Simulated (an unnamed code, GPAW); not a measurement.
## CdBrCl (model structure) sheet: optical absorption

Aim: how much light one layer of CdBrCl (model structure) absorbs, and at which energies. The cell was made here by substitution or stacking, whether or not such a phase is known. The cell is first relaxed with the unnamed code.

Main program and level: GPAW 26.7.0; DFT, PBE, plane-wave PAW (GPAW data sets), scalar-relativistic, RPA, optical limit.

## (1) The starting structure

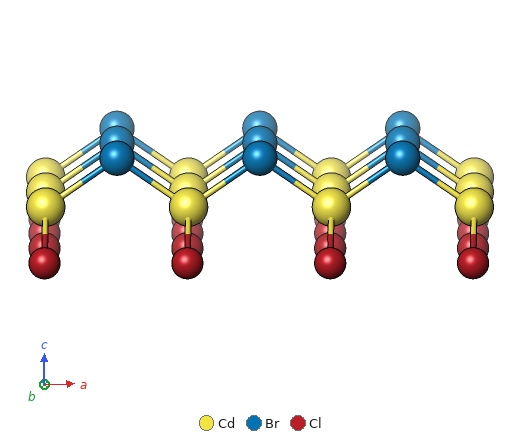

Start, viewed nearly edge on; cadmium yellow, bromine blue, chlorine red. 3×3×1 cells are drawn. Some periodic images of atoms are drawn too.

The cell holds 3 atoms: 1 Cd, 1 Br and 1 Cl. Its edges and angles: a = 4.307 Å, b = 4.304 Å, c = 29.704 Å, α = 90.0°, β = 90.0°, γ = 89.9°. The Cl of the upper face replaced by Br in a single layer of CdCl2. Vacuum lies along c. The height across the vacuum is the one that the program set for its solve, not the one typed.

## (2) Relaxation

Spectra hang on bond lengths, so the cell is first brought to its minimum.

This step: DFT, PBE, plane-wave PAW, default files, scalar-relativistic, relaxation (unnamed code).

input.yaml reads:

```yaml
crystal:
  lattice:
    - [4.30688265, 0.0, 0.0]
    - [0.00685821, 4.30353311, 0.0]
    - [0.0, 0.0, 18.82076046]
  atoms:
    - { symbol: Cd, position: [0.00858746, 0.49800599, 0.5001266] }
    - { symbol: Br, position: [0.50758646, 0.51474692, 0.57842594] }
    - { symbol: Cl, position: [0.0, 0.0, 0.42157406] }
  periodic: [true, true, false]
kpoints:
  mp_grid: { grid: [5, 5, 1] }
scf:
  occupations: { method: fermi_dirac, width: 0.05 }
hamiltonian:
  xc: pbe
output:
  forces: true
  stress: true
relax:
  f_tol: 0.02
  max_steps: 50
  cell: {}
```

The run is started by

```console
$ dft run input.yaml --threads 1 --pin off --max-ram 4096MiB --backend cpu --events-out ev --progress --plain --runs-dir out
```

Numbers of over 12 decimals in the logs are rounded to 6 here.

Output:

```text
Warning: crystal.periodic: the lattice vector that does not repeat stood 0.000° off the slab's normal, 18.821 Å along it as the deck builds it. The run solves the slab on a vector along the normal, 29.704 Å long, with every atom where it was (on the deck's vector they left 15.87 Å outside them, and the widest stretch free of ions among them is 1.48 Å). A fractional position that the run reports is one of the run's ce [...]
crystal.periodic: the lattice vector that does not repeat stood 0.000° off the slab's normal, 18.821 Å along it as the deck builds it. The run solves the slab on a vector along the normal, 29.704 Å long, with every atom where it was (on the deck's vector they left 15.87 Å outside them, and the widest stretch free of ions among them is 1.48 Å). A fractional position that the run reports is one of the run's cell, which [...]
Engine: dft, aarch64-unknown-linux-gnu
Pseudopotentials: kind: paw
Pseudopotential: Cd, paw, valence charge 20, recommended cutoff 420 eV (normal), Cd.paw
Pseudopotential: Br, paw, valence charge 7, recommended cutoff 420 eV (normal), Br.paw
Pseudopotential: Cl, paw, valence charge 7, recommended cutoff 420 eV (normal), Cl.paw
Functional definition: PBE
  parameter kappa = 0.804
  parameter beta = 0.066725
  exchange = pbe_x(kappa = kappa, mu = beta*pi^2/3)
  correlation = pbe_c(beta = beta)
Crystal: 3 atoms, lattice volume = 550.561 Å³
Basis set: ecut = 420 eV, 10691 PW (Γ), exchange–correlation on 60×60×400 points (8 copies of the dense FFT grid, shifted against one another)
Bands: 21, of which v1, the nominal top of the filled ones, is band 17 counted from 1 (16 counted from 0)
Symmetry: 1 space group operations
Space group: P1 (ITA 1), of the structure as read, at distance tolerance 8.2e-5 Å
k-points: 13 of 25 (time reversal used)
Non-local potential: Cd, projectors of the file, l = 0: 3, l = 1: 2, l = 2: 2, l = 3: 1
Non-local potential: Br, projectors of the file, l = 0: 2, l = 1: 2, l = 2: 2
Non-local potential: Cl, projectors of the file, l = 0: 2, l = 1: 2, l = 2: 2
PAW form: soft (Blöchl's): semilocal exchange-correlation on the pseudo side does not see the compensation charge
PAW one-centre angular grid: Cd, 590 points (default); XC on 64 Gauss nodes
PAW one-centre angular grid: Br, 110 points (default); XC on 64 Gauss nodes
PAW one-centre angular grid: Cl, 110 points (default); XC on 64 Gauss nodes
Initial density: superposition of atomic densities (neutral atoms: chi_scale 0, normalization atom), corrected by the library's trained network
Initial wavefunctions: pseudopotential atomic-orbital guess
Functional: x = pbe(κ = 0.804, μ = 0.219515), c = pbe(β = 0.066725)
SCF iter   1: F=—  HF=-12119.936340 eV  |F-HF|=—  |Δ(HF+E_count)|=         —  Δρ=3.88e-4  dr2=3.29e-3  ethr=1.77e-3  ⟨swp⟩=13.8  Hψ=2097  notcnv=0
preconditioner: auto → Resta (q_TF=auto, 1.715 Å⁻¹)  ε∞=1.5  [insulator: Δε(μ)=3.156 eV  Ē_g=11.560 eV  σ=0.050 eV  W_gap=1.00  n_scr=52 (ndim 8)  ℏωp=8.1 eV  f_vac=0.795  D(μ)=0.00/eV (n_scr^D=0)  ε∞_Penn≈1.5  vacuum switching on, ρ_ref=9.7e-3 e/Å³]
SCF iter   2: F=—  HF=-12119.938689 eV  |F-HF|=—  |Δ(HF+E_count)|=   2.35e-3  Δρ=2.65e-4  dr2=1.18e-3  ethr=9.66e-6  ⟨swp⟩=3.9  Hψ=872  notcnv=0
SCF iter   3: F=—  HF=-12119.938620 eV  |F-HF|=—  |Δ(HF+E_count)|=   6.90e-5  Δρ=1.17e-4  dr2=1.08e-4  ethr=3.49e-6  ⟨swp⟩=2.2  Hψ=347  notcnv=0
SCF iter   4: F=—  HF=-12119.939029 eV  |F-HF|=—  |Δ(HF+E_count)|=   4.09e-4  Δρ=9.68e-5  dr2=7.65e-5  ethr=3.18e-7  ⟨swp⟩=3.7  Hψ=711  notcnv=0
SCF iter   5: F=—  HF=-12119.938921 eV  |F-HF|=—  |Δ(HF+E_count)|=   1.08e-4  Δρ=2.30e-5  dr2=3.71e-6  ethr=2.25e-7  ⟨swp⟩=2.5  Hψ=417  notcnv=0
SCF iter   6: F=—  HF=-12119.938932 eV  |F-HF|=—  |Δ(HF+E_count)|=   1.04e-5  Δρ=4.44e-6  dr2=1.72e-7  ethr=1.09e-8  ⟨swp⟩=2.8  Hψ=516  notcnv=0
SCF iter   7: F=-12119.938932 eV  HF=-12119.938932 eV  |F-HF|=5.63e-9  |Δ(HF+E_count)|=   9.52e-8  Δρ=1.94e-6  dr2=2.12e-8  ethr=2.94e-10  ⟨swp⟩=6.5  Hψ=1193  notcnv=0
SCF 1 converged in 7 iterations: F = -12119.938932 eV  dr2 = 2.12e-8
  greatest PAW one-centre occupation: 1.000 electrons in one spin orbital (limit 2), on the Cd atom at site 0 (counted from 0), in its partial waves of l = 0
relax step   1: F+E_penalty+E_count = -12119.93893189 eV  Δ(F+E_penalty+E_count) = +0.000e0 eV  max|allowed force component| = 7.517e-1 eV/Å  Δτ_max = 0.0000 Å  P = -0.680 N/m  Ω = 550.561 Å³  fix = [c, alpha, beta]  reactions: c +0.000 N/m; alpha +0.000, beta +0.000 N/m/rad  (7 SCF iters, dr2 threshold 1.00e-7 eV, accepted)
Crystal: 3 atoms, lattice volume = 542.721 Å³
Basis set: ecut = 420 eV, 10543 PW (Γ), exchange–correlation on 60×60×400 points (8 copies of the dense FFT grid, shifted against one another)
Initial density: handed on by an earlier stage of this run
Initial wavefunctions: those handed on with the density
iter 1 solved again at ethr=2.82e-4 eV; its pass at ethr=3.10e-3 eV (dr2=9.58e-2 eV) is discarded
SCF iter   1: F=—  HF=-12120.010152 eV  |F-HF|=—  |Δ(HF+E_count)|=         —  Δρ=1.62e-3  dr2=9.42e-2  ethr=2.82e-4  ⟨swp⟩=2.1  Hψ=1926  notcnv=0
preconditioner: auto → Resta (q_TF=auto, 1.719 Å⁻¹)  ε∞=1.5  [insulator: Δε(μ)=3.196 eV  Ē_g=11.634 eV  σ=0.050 eV  W_gap=1.00  n_scr=52 (ndim 8)  ℏωp=8.1 eV  f_vac=0.795  D(μ)=0.00/eV (n_scr^D=0)  ε∞_Penn≈1.5  vacuum switching on, ρ_ref=9.8e-3 e/Å³]
SCF iter   2: F=—  HF=-12119.992135 eV  |F-HF|=—  |Δ(HF+E_count)|=   1.80e-2  Δρ=1.52e-3  dr2=2.81e-2  ethr=2.77e-4  ⟨swp⟩=5.4  Hψ=767  notcnv=0
SCF iter   3: F=—  HF=-12119.986163 eV  |F-HF|=—  |Δ(HF+E_count)|=   5.97e-3  Δρ=5.69e-4  dr2=1.57e-3  ethr=8.25e-5  ⟨swp⟩=3.2  Hψ=487  notcnv=0
SCF iter   4: F=—  HF=-12119.985894 eV  |F-HF|=—  |Δ(HF+E_count)|=   2.69e-4  Δρ=1.29e-4  dr2=1.21e-4  ethr=4.61e-6  ⟨swp⟩=2.0  Hψ=461  notcnv=0
SCF iter   5: F=—  HF=-12119.985820 eV  |F-HF|=—  |Δ(HF+E_count)|=   7.48e-5  Δρ=4.96e-5  dr2=1.01e-5  ethr=3.56e-7  ⟨swp⟩=2.7  Hψ=484  notcnv=0
SCF iter   6: F=—  HF=-12119.985823 eV  |F-HF|=—  |Δ(HF+E_count)|=   3.62e-6  Δρ=1.83e-5  dr2=2.41e-6  ethr=2.98e-8  ⟨swp⟩=3.2  Hψ=597  notcnv=0
SCF iter   7: F=-12119.985822 eV  HF=-12119.985823 eV  |F-HF|=9.44e-8  |Δ(HF+E_count)|=   6.28e-7  Δρ=5.28e-6  dr2=1.95e-7  ethr=8.82e-10  ⟨swp⟩=4.8  Hψ=1373  notcnv=0
SCF 2 converged in 7 iterations: F = -12119.985822 eV  dr2 = 1.95e-7
relax step   2: F+E_penalty+E_count = -12119.98582247 eV  Δ(F+E_penalty+E_count) = -4.689e-2 eV  max|allowed force component| = 2.614e-1 eV/Å  Δτ_max = 0.0860 Å  P = -0.338 N/m  Ω = 542.721 Å³  energy of the carried Pulay correction = +1.994e-4 eV  fix = [c, alpha, beta]  reactions: c -0.000 N/m; alpha -0.000, beta -0.000 N/m/rad  (7 SCF iters, dr2 threshold 3.00e-7 eV, accepted)
Crystal: 3 atoms, lattice volume = 537.802 Å³
Basis set: ecut = 420 eV, 10451 PW (Γ), exchange–correlation on 60×60×400 points (8 copies of the dense FFT grid, shifted against one another)
iter 1 solved again at ethr=1.55e-5 eV; its pass at ethr=3.10e-3 eV (dr2=5.27e-3 eV) is discarded
SCF iter   1: F=—  HF=-12119.996935 eV  |F-HF|=—  |Δ(HF+E_count)|=         —  Δρ=4.95e-4  dr2=5.31e-3  ethr=1.55e-5  ⟨swp⟩=2.0  Hψ=1877  notcnv=0
preconditioner: auto → Resta (q_TF=auto, 1.722 Å⁻¹)  ε∞=1.5  [insulator: Δε(μ)=2.950 eV  Ē_g=11.646 eV  σ=0.050 eV  W_gap=1.00  n_scr=52 (ndim 8)  ℏωp=8.2 eV  f_vac=0.794  D(μ)=0.00/eV (n_scr^D=0)  ε∞_Penn≈1.5  vacuum switching on, ρ_ref=9.8e-3 e/Å³]
SCF iter   2: F=—  HF=-12119.995904 eV  |F-HF|=—  |Δ(HF+E_count)|=   1.03e-3  Δρ=3.89e-4  dr2=1.54e-3  ethr=1.55e-5  ⟨swp⟩=3.1  Hψ=516  notcnv=0
SCF iter   3: F=—  HF=-12119.995630 eV  |F-HF|=—  |Δ(HF+E_count)|=   2.74e-4  Δρ=1.63e-4  dr2=1.26e-4  ethr=4.54e-6  ⟨swp⟩=2.6  Hψ=409  notcnv=0
SCF iter   4: F=—  HF=-12119.995469 eV  |F-HF|=—  |Δ(HF+E_count)|=   1.60e-4  Δρ=4.07e-5  dr2=8.90e-6  ethr=3.71e-7  ⟨swp⟩=2.1  Hψ=425  notcnv=0
SCF iter   5: F=—  HF=-12119.995470 eV  |F-HF|=—  |Δ(HF+E_count)|=   4.61e-7  Δρ=1.12e-5  dr2=5.23e-7  ethr=2.62e-8  ⟨swp⟩=2.8  Hψ=489  notcnv=0
SCF iter   6: F=-12119.995470 eV  HF=-12119.995470 eV  |F-HF|=2.38e-8  |Δ(HF+E_count)|=   2.84e-7  Δρ=3.25e-6  dr2=5.31e-8  ethr=8.82e-10  ⟨swp⟩=6.0  Hψ=1142  notcnv=0
SCF 3 converged in 6 iterations: F = -12119.995470 eV  dr2 = 5.31e-8
relax step   3: F+E_penalty+E_count = -12119.99546998 eV  Δ(F+E_penalty+E_count) = -9.648e-3 eV  max|allowed force component| = 4.481e-2 eV/Å  Δτ_max = 0.0274 Å  P = -0.341 N/m  Ω = 537.802 Å³  energy of the carried Pulay correction = +3.265e-4 eV  fix = [c, alpha, beta]  reactions: c -0.000 N/m; alpha +0.000, beta +0.000 N/m/rad  (6 SCF iters, dr2 threshold 3.00e-7 eV, accepted)
[...]
relax step   4: F+E_penalty+E_count = -12120.00515442 eV  Δ(F+E_penalty+E_count) = -9.684e-3 eV  max|allowed force component| = 9.557e-2 eV/Å  Δτ_max = 0.0471 Å  P = -0.213 N/m  Ω = 523.666 Å³  energy of the carried Pulay correction = +7.003e-4 eV  fix = [c, alpha, beta]  reactions: c -0.000 N/m; alpha -0.000, beta -0.000 N/m/rad  (6 SCF iters, dr2 threshold 3.00e-7 eV, accepted)
[...]
relax step   5: F+E_penalty+E_count = -12120.00836556 eV  Δ(F+E_penalty+E_count) = -3.211e-3 eV  max|allowed force component| = 5.318e-2 eV/Å  Δτ_max = 0.0218 Å  P = -0.054 N/m  Ω = 513.347 Å³  energy of the carried Pulay correction = +9.816e-4 eV  fix = [c, alpha, beta]  reactions: c +0.000 N/m; alpha +0.000, beta -0.000 N/m/rad  (6 SCF iters, dr2 threshold 3.00e-7 eV, accepted)
[...]
relax step   6: F+E_penalty+E_count = -12120.00874260 eV  Δ(F+E_penalty+E_count) = -3.770e-4 eV  max|allowed force component| = 3.194e-3 eV/Å  Δτ_max = 0.0062 Å  P = -0.013 N/m  Ω = 511.549 Å³  energy of the carried Pulay correction = +1.031e-3 eV  fix = [c, alpha, beta]  reactions: c +0.000 N/m; alpha -0.000, beta -0.000 N/m/rad  (5 SCF iters, dr2 threshold 1.77e-7 eV, accepted)
Initial wavefunctions: pseudopotential atomic-orbital guess (no wavefunctions were taken with the density)
iter 1 solved again at ethr=9.16e-6 eV; its pass at ethr=3.10e-3 eV (dr2=3.12e-3 eV) is discarded
SCF iter   1: F=—  HF=-12120.007678 eV  |F-HF|=—  |Δ(HF+E_count)|=         —  Δρ=5.48e-5  dr2=2.59e-6  ethr=9.16e-6  ⟨swp⟩=3.5  Hψ=2855  notcnv=0
eigensolver tolerance schedule: the retry pair's looser diagonalisation over-reported the residual by 1203.79 of it (diagonalisation noise at an unbounded share of the residual, at the tolerance the schedule requests for it); recorded, not acted on — ethr = c·dr2/N_el stays at c = 1.0e-1
preconditioner: auto → Resta (q_TF=auto, 1.736 Å⁻¹)  ε∞=1.5  [insulator: Δε(μ)=3.013 eV  Ē_g=11.694 eV  σ=0.050 eV  W_gap=1.00  n_scr=48 (ndim 8)  ℏωp=8.4 eV  f_vac=0.789  D(μ)=0.00/eV (n_scr^D=0)  ε∞_Penn≈1.5  vacuum switching on, ρ_ref=9.9e-3 e/Å³]
SCF iter   2: F=—  HF=-12120.007666 eV  |F-HF|=—  |Δ(HF+E_count)|=   1.25e-5  Δρ=2.48e-5  dr2=7.31e-7  ethr=7.61e-9  ⟨swp⟩=3.8  Hψ=756  notcnv=0
SCF iter   3: F=—  HF=-12120.007666 eV  |F-HF|=—  |Δ(HF+E_count)|=   6.66e-7  Δρ=8.97e-6  dr2=9.00e-8  ethr=2.15e-9  ⟨swp⟩=2.1  Hψ=374  notcnv=0
SCF iter   4: F=—  HF=-12120.007666 eV  |F-HF|=—  |Δ(HF+E_count)|=   8.36e-8  Δρ=1.24e-6  dr2=7.34e-9  ethr=2.65e-10  ⟨swp⟩=3.0  Hψ=575  notcnv=0
SCF iter   5: F=—  HF=-12120.007666 eV  |F-HF|=—  |Δ(HF+E_count)|=  3.49e-10  Δρ=4.96e-7  dr2=7.62e-10  ethr=2.16e-11  ⟨swp⟩=2.7  Hψ=462  notcnv=0
SCF iter   6: F=—  HF=-12120.007666 eV  |F-HF|=—  |Δ(HF+E_count)|=  4.04e-10  Δρ=2.02e-7  dr2=2.05e-10  ethr=2.24e-12  ⟨swp⟩=2.9  Hψ=466  notcnv=0
SCF iter   7: F=-12120.007666 eV  HF=-12120.007666 eV  |F-HF|=4.73e-11  |Δ(HF+E_count)|=  4.73e-11  Δρ=5.78e-8  dr2=1.36e-11  ethr=1.00e-12  ⟨swp⟩=7.3  Hψ=1744  notcnv=0
SCF 7 converged in 7 iterations: F = -12120.007666 eV  dr2 = 1.36e-11
relax step   7: F+E_penalty+E_count = -12120.00766633 eV  Δ(F+E_penalty+E_count) = +1.076e-3 eV  max|allowed force component| = 3.187e-3 eV/Å  Δτ_max = 0.0000 Å  P = -0.013 N/m  Ω = 511.549 Å³  fix = [c, alpha, beta]  reactions: c +0.000 N/m; alpha +0.000, beta -0.000 N/m/rad  stress off target by 2.49e-2 N/m on what of the cell is left free  SCF on the basis re-selected at this cell (its energy is not comparable with the rows above)  (7 SCF iters)
basis re-selected at this cell: Δ(F+E_penalty+E_count) = +1.076e-3 eV, ΔP = -0.000 N/m vs the last step (what re-selecting the basis moved, of the pressure what is left beyond the Pulay correction that the steps carried, after the strain that the cell walked since its last selection, with what the two solves' SCF thresholds leave and, on support functions, any second-order correction that the steps lacked; it is no m [...]
SCF converged after 7 iterations
Free energy (F): -12120.007666 eV
Harris-Foulkes:  -12120.007666 eV  (|F-HF|=4.73e-11)
Internal energy: -12120.007666 eV  (E = F + TS)
E sigma→0 (E₀):  -12120.007666 eV
Fermi energy:    -5.725579 eV
--- Per-component energies (eV) ---
  E_band       = -957.509005
  E_kinetic    = 797.149984
  E_local      = -42236.060636  (includes V_loc(G=0)·N_el)
  E_nonlocal   = 133.420371
  E_hartree    = 20671.607577
  E_xc         = -546.460111
  E_vxc        = -444.608314  (∫ρ·V_xc dr)
  E_paw        = -6990.506796  (= ΣΔE_a)
  E_vpaw       = -550.625783  (= ΣTr[D̂ρ^β])
  E_aug_tail   = 0.000104  (compensation charges beyond the density's cutoff)
  E_ewald      = 16050.841839
  E_smearing   = -0.000000  (= −TS)
  E_closure    = 0.000000  (closes the sum)
  Σ components = -12120.007666   (vs F -12120.007666, Δ=0.00e0)
--- Forces (eV/Å), atoms counted from 1 ---
  atom   1  Cd    -0.00039449    -0.00057317    -0.00318664
  atom   2  Br     0.00020264     0.00066331     0.00194961
  atom   3  Cl     0.00019754    -0.00008956     0.00123728
  max |Σ_I F_I| component: 5.69e-6 eV/Å
--- 2D stress c σ (N/m, compression-positive) ---
       -0.024937      -0.000555       0.000000
       -0.000555      -0.000315      -0.000000
        0.000000      -0.000000      -0.000000
  P = ½ c Tr σ = -0.0126 N/m
--- Relaxed structure (6 steps of the walk, 6 accepted, 1 SCFs on fresh bases) ---
  F+E_penalty+E_count = -12120.00766633 eV   max|allowed force component| = 3.187e-3 eV/Å   (the final SCF, on the basis selected at the relaxed cell)
  cell:  # Å, volume = 511.5493 Å³
    - [4.209143, -0.000595433, 0]
    - [0.0061076, 4.091445, 0]
    - [0, 0, 29.704143]
  atoms:
    - { symbol: Cd, position: [0.00546726, 0.504506, 0.315312] }
    - { symbol: Br, position: [0.505430, 0.503823, 0.369125] }
    - { symbol: Cl, position: [0.005277, 0.00442373, 0.266054] }
```

Elapsed: 68 s, on 1 thread of Arm Neoverse V2, shared host; peak memory 0.57 GiB.

With the open boundary the program solves in a cell lengthened to 29.7 Å along the normal; volumes below are of that cell.

The steps of the relaxation:

| step | energy less that of the first step (eV) | largest force component (eV/Å) | volume (Å³) |
| --- | --- | --- | --- |
| 1 | 0.0000 | 0.7517 | 550.56 |
| 2 | -0.0469 | 0.2614 | 542.72 |
| 3 | -0.0565 | 0.0448 | 537.80 |
| 4 | -0.0662 | 0.0956 | 523.67 |
| 5 | -0.0694 | 0.0532 | 513.35 |
| 6 | -0.0698 | 0.0032 | 511.55 |
| 7* | -0.0687 | 0.0032 | 511.55 |

Relaxation steps marked * repeat the geometry before them on a plane-wave basis chosen anew for their cell, so energy and pressure can jump there.

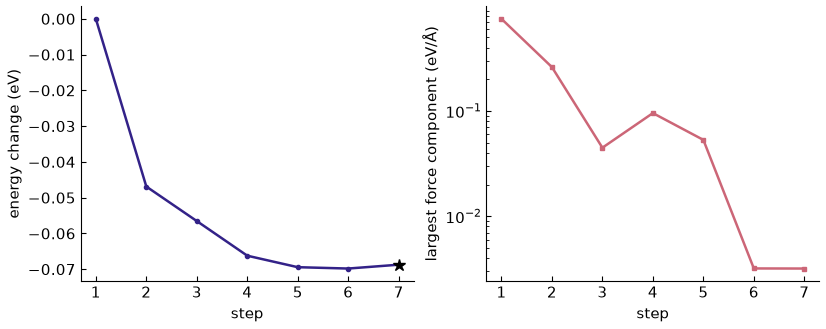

Energy and largest force along the relaxation. Stars mark steps on a basis chosen anew.

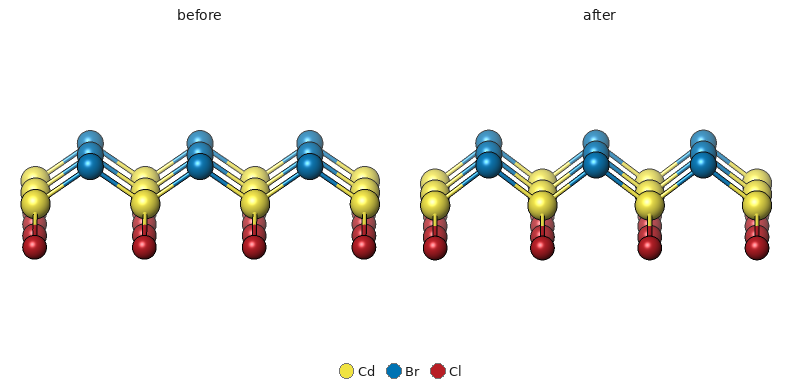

The structure before and after the relaxation, drawn at the same scale.

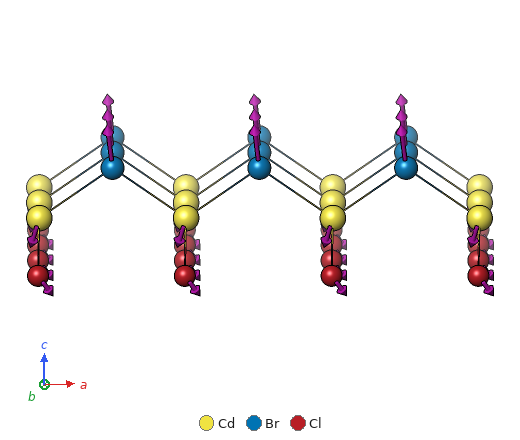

Displacements in the relaxation, exaggerated, measured against the changing cell; the longest in the cell stands for 0.09 Å. 3×3×1 cells are drawn. Some periodic images of atoms are drawn too.

| cell as run | before | after | change |
| --- | --- | --- | --- |
| a (Å) | 4.307 | 4.209 | -2.3 % |
| b (Å) | 4.304 | 4.091 | -4.9 % |
| γ (°) | 89.91 | 89.92 | +0.0 % |

The atoms that moved most (Å, along periodic axes as changes of fractional coordinates times the final cell, across vacuum about the mean position):

| atom | dx | dy | dz | length |
| --- | --- | --- | --- | --- |
| Br2 | -0.009 | -0.045 | 0.078 | 0.090 |
| Cd1 | -0.013 | 0.027 | -0.047 | 0.055 |
| Cl3 | 0.022 | 0.018 | -0.031 | 0.043 |

Final coordinates:

```xyz
3
Lattice="4.2091 -0.0006 0.0000 0.0061 4.0914 0.0000 0.0000 0.0000 29.7041" Properties=species:S:1:pos:R:3
Cd    0.0261    2.0642    9.3661
Br    2.1305    2.0611   10.9646
Cl    0.0222    0.0181    7.9029
```

The relaxation ends with a largest force component of 0.0032 eV/Å.

(Part 1 of 2 ends here.)

[Machine, clock and banner lines and Python warnings are left out of the logs.]

[Logs are printed without paths, hosts, clocks, repeated set-up lines and the standing remarks that a program may print on its own settings, such as how far it seeks lower states.]

[Hosts, paths, dates, database ids (printed as entryN), source tags and the programs' standing remarks are cut or masked in the printed files.]
